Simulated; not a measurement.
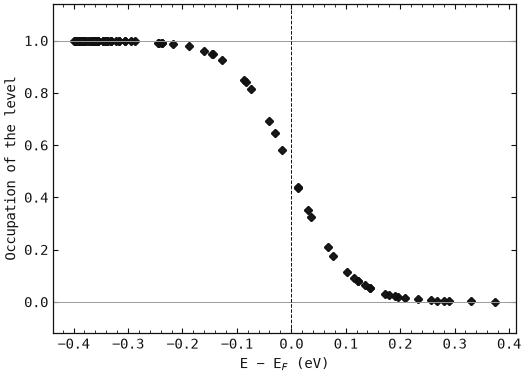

Occupations of the one-electron levels of the k mesh against their energy, from a run on Eu₃Ag, space group Pm-3m, 8 atoms in the cell, with the program.

> Which smearing scheme was used (Fermi-Dirac, Gaussian, Methfessel-Paxton or cold), and about what width?

Fermi-Dirac smearing with a width of 0.05 eV. The occupations stay between 0 and 1 and have long exponential tails; the slope at the Fermi level is 1/(4 × width).

Time and hardware: the run behind this (8 atoms in its input) needed 77 s on one thread of Arm Neoverse V1. The host was shared with other jobs. The program was a development build.
